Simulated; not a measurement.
# Light absorbed by a sheet of CdCl₂

A sheet of CdCl₂, a = 4.075 Å in the plane. Its cell was built from a single layer of ZnCl₂, with all Zn replaced by Cd. The program computed the response with PBE, from independent transitions between the bands, on a mesh of 14 × 14 × 1 k-points, with Gaussian lines of 0.25 eV full width. The curve is for a free sheet in a vacuum, with light falling on it at a right angle.

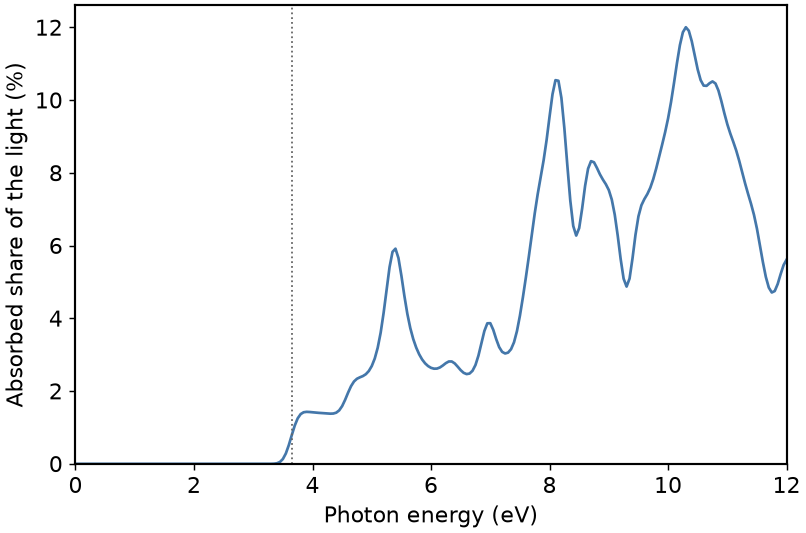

The dotted line marks the smallest vertical gap on the mesh, 3.65 eV. In the range drawn absorption is strongest at 10.3 eV, where the sheet takes up 12.0 % of the light. The first maximum lies at 5.4 eV with 5.9 %. At 5 eV it absorbs 2.7 %.

The attraction between electron and hole, which binds excitons especially strongly in sheets, is left out. Local fields are left out too. PBE as a rule gives too small a gap, which the missing attraction, strong in sheets, offsets in part. Whether the sheet is stable in this form isn't tested.

The run (SCF and optical response, PBE, CdCl2, 3 atoms, k-mesh 6×6×1, cutoff 420 eV, dense mesh 14×14×1) took 31 s on 4 threads of Arm Neoverse V2, shared host.
